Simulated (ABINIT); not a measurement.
# InP (F-43m): a worked LO-TO splitting

How high does the longitudinal optical mode of InP (F-43m) lie, given the transverse one, the Born charge and ε∞?

Calculated with ABINIT 10.8.3; DFT LDA, scalar-relativistic, plane waves, HGH norm-conserving pseudopotentials.

The database entry behind the starting cell differs from later determinations by our own check (0.1 to 0.3 % short, probably kX units), so it need not match the best structure at ambient conditions.

## 1. Set-up

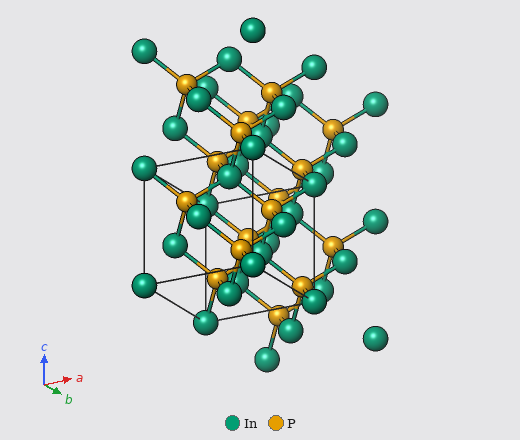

The starting structure, seen from a free direction (indium teal, phosphorus orange). 1×2×2 cells are drawn. This picture shows the conventional cell, with its axes. Bonds to atoms that aren't drawn are left out. Some periodic images of atoms are drawn too.

Coordinates:

```cif
data_structure
_symmetry_space_group_name_H-M 'F-43m'
_symmetry_Int_Tables_number 216
_cell_length_a 5.7275
_cell_length_b 5.7275
_cell_length_c 5.7275
_cell_angle_alpha 90.000
_cell_angle_beta 90.000
_cell_angle_gamma 90.000
_cell_volume 187.88
loop_
_atom_site_label
_atom_site_type_symbol
_atom_site_symmetry_multiplicity
_atom_site_Wyckoff_symbol
_atom_site_fract_x
_atom_site_fract_y
_atom_site_fract_z
_atom_site_occupancy
In1 In 4 a 0.00000 0.00000 0.00000 1
P1 P 4 d 0.25000 0.25000 0.75000 1
```

This is the cell after its relaxation at this level of theory, not the database cell from which that began.

## 2. What the response run gave

A linear-response run on the relaxed cell, with the response to an electric field; only its zone-centre results are used. Cutoff 24 Ha, k mesh 6×6×6 with shifts.

Numbers of over 12 decimals in the logs are rounded to 6 here.

What it wrote:

```text
[banners, grids, parts of the stress and lines that vanish by symmetry left out]
- input  file    -> dfpt_gamma.abi
- output file    -> dfpt_gamma.abo
- root for input  files -> dfpt_gammai
[...]
DATASET    1 : space group F-4 3 m (#216); Bravais cF (face-center cubic)
[...]
nfft =       46656          nkpt =         432
[...]
DATASET    2 : space group F-4 3 m (#216); Bravais cF (face-center cubic)
[...]
nfft =       46656          nkpt =         432
[...]
DATASET    3 : space group F-4 3 m (#216); Bravais cF (face-center cubic)
[...]
mpw =        1810          nfft =       46656          nkpt =         432
[...]
== DATASET  1 ==================================================================
[...]
cutoff_energies: {ecut:  24.0, pawecutdg:  -1.0, }
[...]
Exchange-correlation functional for the present dataset will be:
  LDA: Perdew-Wang 92 LSD fit to Ceperley-Alder data - ixc=7
[...]
- 15.00000   5.00000     10605                znucl, zion, pspdat
[...]
Perturbation : derivative vs k along direction   1
[...]
-ETOT  1  -8.309728     -8.310E+00 4.611E-01 0.000E+00
 ETOT  2  -8.334034     -2.431E-02 1.040E-02 0.000E+00
 ETOT  3  -8.334265     -2.305E-04 2.493E-04 0.000E+00
 ETOT  4  -8.334271     -5.630E-06 1.028E-05 0.000E+00
 ETOT  5  -8.334271     -1.877E-07 3.229E-07 0.000E+00
[...]
At SCF step   16   max residual=  9.95E-21 < tolwfr=  1.00E-20 =>converged.
[...]
Perturbation : derivative vs k along direction   2
[...]
-ETOT  1  -8.309728     -8.310E+00 4.611E-01 0.000E+00
[...]
At SCF step   16   max residual=  9.95E-21 < tolwfr=  1.00E-20 =>converged.
[...]
Perturbation : derivative vs k along direction   3
[...]
-ETOT  1  -8.309728     -8.310E+00 4.611E-01 0.000E+00
[...]
At SCF step   16   max residual=  9.95E-21 < tolwfr=  1.00E-20 =>converged.
[...]
1        1       3.7119902308   -0.0000000000
     1        2       1.8559951154    0.0000000000
     1        3       1.8559951154   -0.0000000000
     2        1       1.8559951154    0.0000000000
     2        2       3.7119902308    0.0000000000
     2        3       1.8559951154    0.0000000000
     3        1       1.8559951154   -0.0000000000
     3        2       1.8559951154    0.0000000000
     3        3       3.7119902308   -0.0000000000
[...]
== DATASET  2 ==================================================================
[...]
cutoff_energies: {ecut:  24.0, pawecutdg:  -1.0, }
[...]
1    1   1    4         2.3544230575         0.0000000000
   2    1   1    4         0.0000000000         0.0000000000
   3    1   1    4        -0.0000000000         0.0000000000
   1    2   1    4        -2.3613699921         0.0000000000
   2    2   1    4         0.0000000000         0.0000000000
[...]
Effective charges, in cartesian coordinates,
[...]
2    4   1    2         0.0000000000         0.0000000000
   3    4   1    2        -0.0000000000         0.0000000000
   1    4   2    2         0.0000000000         0.0000000000
   2    4   2    2        -2.3613700340         0.0000000000
   3    4   2    2         0.0000000000         0.0000000000
   1    4   3    2         0.0000000000         0.0000000000
   2    4   3    2         0.0000000000         0.0000000000
   3    4   3    2        -2.3613700340         0.0000000000
  Phonon wavevector (reduced coordinates) :  0.00000  0.00000  0.00000
 Phonon energies in Hartree :
[...]
Phonon frequencies in cm-1    :
-  7.519665E-01  7.519665E-01  7.519667E-01  3.115090E+02  3.115090E+02
-  3.115090E+02
  Phonon at Gamma, with non-analyticity in the
[...]
Phonon energies in Hartree :
[...]
Phonon frequencies in cm-1    :
-  7.519665E-01  7.519665E-01  7.703659E-01  3.115090E+02  3.115090E+02
-  3.488624E+02
  Phonon at Gamma, with non-analyticity in the
[...]
Phonon energies in Hartree :
[...]
Phonon frequencies in cm-1    :
-  7.519665E-01  7.519667E-01  7.703658E-01  3.115090E+02  3.115090E+02
-  3.488624E+02
  Phonon at Gamma, with non-analyticity in the
[...]
Phonon energies in Hartree :
[...]
Phonon frequencies in cm-1    :
-  7.519665E-01  7.519667E-01  7.703657E-01  3.115090E+02  3.115090E+02
-  3.488624E+02
[...]
== DATASET  3 ==================================================================
[...]
cutoff_energies: {ecut:  24.0, pawecutdg:  -1.0, }
[...]
Exchange-correlation functional for the present dataset will be:
  LDA: Perdew-Wang 92 LSD fit to Ceperley-Alder data - ixc=7
[...]
j1 : displacement of atom   1 along direction   1
[...]
j1 : displacement of atom   2 along direction   1
[...]
j2 : displacement of atom   1 along direction   1
[...]
j2 : displacement of atom   2 along direction   1
[...]
j2 : displacement of atom   1 along direction   1
[...]
j2 : displacement of atom   2 along direction   1
[...]
1          1       -0.000000001       -0.000000000       -0.000000000
[...]
1          2        0.000000001       -0.000000001       -0.133421552
[...]
1          3       -0.000000001       -0.133421552       -0.000000001
[...]
2          1        0.000000001       -0.000000000       -0.000000000
[...]
2          2       -0.000000001        0.000000001        0.133083900
[...]
2          3        0.000000001        0.133083900        0.000000001
[...]
strten2     0.0000000000E+00  0.0000000000E+00  0.0000000000E+00
           strten3     0.0000000000E+00  0.0000000000E+00  0.0000000000E+00
================================================================================
```

| quantity | value |
| --- | --- |
| cell volume Ω (Å³) | 46.971 |
| mass of In (u) | 114.818 |
| mass of P (u) | 30.974 |
| Born charge of In, raw (e) | 2.354 |
| Born charge of P, raw (e) | -2.361 |
| ε∞ | 9.696 |
| ω(TO) after the sum rule (cm⁻¹) | 311.5 |

## 3. The calculation

The charges must sum to zero over the cell; taking off their mean, -0.004 e, leaves Z* = 2.358 e on In. In the polar mode In moves against P, so the reduced mass is μ = 114.82 × 30.97 / 145.79 = 24.393 u.

A longitudinal wave builds up a field that adds to the restoring force: ω(LO)² = ω(TO)² + 4π Z*² / (μ Ω ε∞), in Hartree atomic units. With μ = 44466 electron masses and Ω = 316.97 bohr³ the second term is 5.1123e-07 Ha², or 24626 cm⁻² (1 Ha = 219474.6 cm⁻¹).

So ω(LO) = √(97038 + 24626) = 348.8 cm⁻¹, and by the Lyddane-Sachs-Teller relation ε₀ = ε∞ (ω(LO)/ω(TO))² = 12.16.

## 4. Check against the program

The analysis program adds the same non-analytic term to the full matrix.

What it wrote:

```text
[banners, grids, parts of the stress and lines that vanish by symmetry left out]
-outvars_anaddb: echo values of input variables ----------------------

 Flags :
[...]
Dielectric Tensor and Effective Charges
[...]
Effective charge tensors after
[...]
1          1       -0.000000001       -0.000000000       -0.000000000
[...]
1          2        0.000000001       -0.000000001       -0.133252726
[...]
1          3       -0.000000001       -0.133252726       -0.000000001
[...]
2          1        0.000000001        0.000000000        0.000000000
[...]
2          2       -0.000000001        0.000000001        0.133252726
[...]
2          3        0.000000001        0.133252726        0.000000001
[...]
Phonon wavevector (reduced coordinates) :  0.00000  0.00000  0.00000
 Phonon energies in Hartree :
[...]
Phonon energies in meV     :
-  0.000000E+00  0.000000E+00  0.000000E+00  3.862178E+01  3.862178E+01
-  3.862178E+01
 Phonon frequencies in cm-1    :
-  0.000000E+00  0.000000E+00  0.000000E+00  3.115057E+02  3.115057E+02
-  3.115057E+02
 Phonon frequencies in Thz     :
-  0.000000E+00  0.000000E+00  0.000000E+00  9.338706E+00  9.338706E+00
-  9.338706E+00
 Phonon energies in Kelvin  :
-  0.000000E+00  0.000000E+00  0.000000E+00  4.481872E+02  4.481872E+02
-  4.481872E+02
[...]
-  1  0.00000000E+00  0.00000000E+00  1.93977104E-03
-     0.00000000E+00  0.00000000E+00  0.00000000E+00
-  2  0.00000000E+00  0.00000000E+00  1.93977116E-03
-     0.00000000E+00  0.00000000E+00  0.00000000E+00
[...]
-  1  0.00000000E+00 -1.93977104E-03  0.00000000E+00
-     0.00000000E+00  0.00000000E+00  0.00000000E+00
-  2  0.00000000E+00 -1.93977116E-03  0.00000000E+00
-     0.00000000E+00  0.00000000E+00  0.00000000E+00
[...]
-  1  1.93977104E-03  0.00000000E+00  0.00000000E+00
-     0.00000000E+00  0.00000000E+00  0.00000000E+00
-  2  1.93977116E-03  0.00000000E+00  0.00000000E+00
-     0.00000000E+00  0.00000000E+00  0.00000000E+00
[...]
-  1  0.00000000E+00  0.00000000E+00 -1.00748527E-03
-     0.00000000E+00  0.00000000E+00  0.00000000E+00
-  2 -1.69597724E-07 -2.94769423E-07  3.73475625E-03
-     0.00000000E+00  0.00000000E+00  0.00000000E+00
[...]
-  1  0.00000000E+00 -1.00748527E-03  0.00000000E+00
-     0.00000000E+00  0.00000000E+00  0.00000000E+00
-  2 -1.93567345E-07  3.73475625E-03  2.94760633E-07
-     0.00000000E+00  0.00000000E+00  0.00000000E+00
[...]
-  1  1.00748527E-03  0.00000000E+00  0.00000000E+00
-     0.00000000E+00  0.00000000E+00  0.00000000E+00
-  2 -3.73475626E-03 -1.93553959E-07 -1.69613001E-07
[...]
-  4.324565E+01
 Phonon frequencies in cm-1    :
-  0.000000E+00  0.000000E+00  0.000000E+00  3.115057E+02  3.115057E+02
-  3.487997E+02
 Phonon frequencies in Thz     :
-  0.000000E+00  0.000000E+00  0.000000E+00  9.338706E+00  9.338706E+00
-  1.045675E+01
 Phonon energies in Kelvin  :
-  0.000000E+00  0.000000E+00  0.000000E+00  4.481872E+02  4.481872E+02
-  5.018449E+02
[...]
-  1  0.00000000E+00  0.00000000E+00  1.93977104E-03
[...]
-  2  0.00000000E+00  0.00000000E+00  1.93977116E-03
[...]
Phonon at Gamma, with non-analyticity in the
[...]
Phonon energies in Hartree :
[...]
Phonon energies in meV     :
-  0.000000E+00  0.000000E+00  0.000000E+00  3.862178E+01  3.862178E+01
-  4.324565E+01
 Phonon frequencies in cm-1    :
-  0.000000E+00  0.000000E+00  0.000000E+00  3.115057E+02  3.115057E+02
-  3.487997E+02
 Phonon frequencies in Thz     :
-  0.000000E+00  0.000000E+00  0.000000E+00  9.338706E+00  9.338706E+00
-  1.045675E+01
 Phonon energies in Kelvin  :
-  0.000000E+00  0.000000E+00  0.000000E+00  4.481872E+02  4.481872E+02
-  5.018449E+02
[...]
Phonon at Gamma, with non-analyticity in the
[...]
Phonon energies in Hartree :
[...]
Phonon energies in meV     :
-  0.000000E+00  0.000000E+00  0.000000E+00  3.862178E+01  3.862178E+01
-  4.324565E+01
 Phonon frequencies in cm-1    :
-  0.000000E+00  0.000000E+00  0.000000E+00  3.115057E+02  3.115057E+02
-  3.487997E+02
 Phonon frequencies in Thz     :
-  0.000000E+00  0.000000E+00  0.000000E+00  9.338706E+00  9.338706E+00
-  1.045675E+01
 Phonon energies in Kelvin  :
-  0.000000E+00  0.000000E+00  0.000000E+00  4.481872E+02  4.481872E+02
-  5.018449E+02
[...]
-  1  0.00000000E+00 -1.93977104E-03  0.00000000E+00
[...]
-  2  0.00000000E+00 -1.93977115E-03  0.00000000E+00
[...]
-  1  1.93977105E-03  0.00000000E+00  0.00000000E+00
[...]
-  2  1.93977116E-03  0.00000000E+00  0.00000000E+00
[...]
-  1  1.41086527E-04  6.31300188E-04 -7.72386715E-04
[...]
-  2 -5.23008926E-04 -2.34023504E-03  2.86324397E-03
[...]
-  1  8.10419011E-04 -5.27394022E-04 -2.83024989E-04
[...]
-  2 -3.00423001E-03  1.95505402E-03  1.04917599E-03
[...]
-         0.000000000       0.000000000       0.000000000
-         0.000000000       0.000000000       0.000000000
[...]
-         0.000000000       0.008625175      -0.007049674
-         0.008625175      -0.000000000      -0.001575501
-        -0.007049674      -0.001575501       0.000000000
[...]
-        -0.000000000       0.003160516       0.005889363
-         0.003160516       0.000000000      -0.009049879
-         0.005889363      -0.009049879       0.000000000
[...]
Direction                     Dielectric constant
[...]
0.00000   0.00000   1.00000     12.15647383
   1.00000   1.00000   1.00000     12.15647383
-
```

| quantity | by hand | program |
| --- | --- | --- |
| ω(LO) (cm⁻¹) | 348.8 | 348.8 |
| ε₀ | 12.16 | 12.16 |

## 5. Outcome

| Quantity | Value |
| --- | --- |
| TO mode | 311.5 cm⁻¹ |
| LO mode | 348.8 cm⁻¹ |
| static dielectric constant | 12.16 |

What this shows: The LO mode of InP (F-43m) lies at 349 cm⁻¹, 37 cm⁻¹ above the TO mode; the formula meets the program within 0.1 cm⁻¹, as it must for a cubic crystal with one polar mode. ω(LO)² − ω(TO)² goes with Z*²/ε∞: an error of 5 % in ε∞ would move the LO mode by 1.7 cm⁻¹, and semilocal functionals tend to overestimate ε∞. These are harmonic values at zero temperature, at the volume of this functional, for the structure held cubic; stability elsewhere in the zone is no part of this calculation.

Measured cost of this study's runs, whether or not they are used above (ABINIT, LDA, InP, 2 atoms, k-mesh 6×6×6, cutoff 24 Ha), on shared hosts:

| run | hardware | wall time |
| --- | --- | --- |
| single point | 2 MPI ranks of AMD EPYC 7B13 (Zen 3) | 5.2 s |
| zone-centre linear response | 2 MPI ranks of AMD EPYC 7B13 (Zen 3) | 8.8 min |
| zone-centre analysis | 1 thread of AMD EPYC 7B13 (Zen 3) | 0.96 s |

Each time is that of one step. Some steps read the files of earlier runs, which need not all be listed here.

[Host names and launcher messages were left out of these logs when they were recorded.]

[Logs are printed without paths, hosts, clocks, repeated set-up lines and the standing remarks that a program may print on its own settings, such as how far it seeks lower states.]

[Hosts, paths, dates, database ids (printed as entryN), source tags and the programs' standing remarks are cut or masked in the printed files.]
